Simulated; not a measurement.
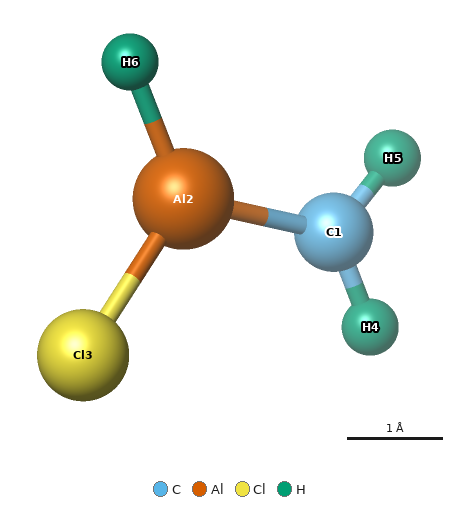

Fig. 1: The structure as given in the input (ball-and-stick view, seen at a tilt; atoms are numbered from 1 in the order of the input). Sticks mark near contacts. Bond lengths as drawn: Al–C 1.91 Å, Al–Cl 2.10 Å, Al–H 1.57 Å and C–H 1.09 Å.

## Single-point calculation, with input and output: CH3AlCl

System: CH3AlCl, multiplicity 2, SMILES [CH2][AlH][Cl].
Method: UKS PBE-D4/def2-TZVPP.

The geometry is a minimum found at another level. The geometry comes from this level: PBE0-D4/def2-TZVP.

## The input
```yaml
crystal:
  periodic: [false, false, false]
  atoms:
    - {symbol: C, position_ang: [-0.802730, -0.047795, -0.705620]}
    - {symbol: Al, position_ang: [0.572496, 0.183937, 0.602713]}
    - {symbol: Cl, position_ang: [2.008156, -1.338607, 0.797128]}
    - {symbol: H, position_ang: [-0.883662, -0.919004, -1.352304]}
    - {symbol: H, position_ang: [-1.592120, 0.680197, -0.884675]}
    - {symbol: H, position_ang: [0.697859, 1.441262, 1.542767]}
basis:
  gaussian: {orbitals: def2-TZVPP}
magnetization: {spin_polarized: true, initial_magnetization: 1}
hamiltonian: {xc: pbe, dispersion: d4}
```

Launch command:
```bash
dft run in.yaml --threads 2 --pin off --events-out ev --progress --plain --max-ram 4352MiB
```

## What the program printed
```
Functional definition: PBE
  name "PBE"
  cite "Perdew, Burke & Ernzerhof, Phys. Rev. Lett. 77, 3865 (1996) doi:10.1103/PhysRevLett.77.3865"
  parent pbe
  parameter kappa = 0.804
  parameter beta = 0.06672455060314922
  exchange = pbe_x(kappa = kappa, mu = beta*pi^2/3)
  correlation = pbe_c(beta = beta)
920 factors; their error is unknown
mean field evaluation 1: about -20172.5604 eV, gradient 5.8e1 eV
mean field evaluation 2: about -20000.5905 eV, gradient 1.2e2 eV
mean field evaluation 4: about -20195.6026 eV, gradient 9.2e0 eV
mean field evaluation 8: about -20196.1937 eV, gradient 1.7e-1 eV
mean field evaluation 16: about -20196.1768 eV, gradient 5.4e-4 eV
mean field -20196.17676375 eV, -742.1958066076 hartree, gradient 2.0e-5 eV, S^2 0.753139; 0 other end points of the search recorded, 0 dependent functions left out
reference -20196.17680434 eV, -742.1958080991 hartree; 20, 19 occupied and 137, 138 virtual orbitals, 920 factors
Total energy: -20196.27698816 eV, -742.1994897867 hartree
```

## Key numbers

```json
{"quantity": "outcome", "value": "converged"}
{"quantity": "total energy", "value": "−20196.2770 eV"}
{"quantity": "mean-field energy", "value": "−20196.1768 eV"}
{"quantity": "dispersion energy", "value": "−0.1002 eV"}
{"quantity": "⟨S²⟩", "value": "0.753"}
{"quantity": "SCF solution under orbital rotations", "value": "stable"}
{"quantity": "hardware", "value": "2 threads of Intel Xeon, 15 GiB of memory available, shared host"}
{"quantity": "wall time", "value": "1.6 s (CPU time 3 s)"}
{"quantity": "peak memory", "value": "0.21 GiB"}
```
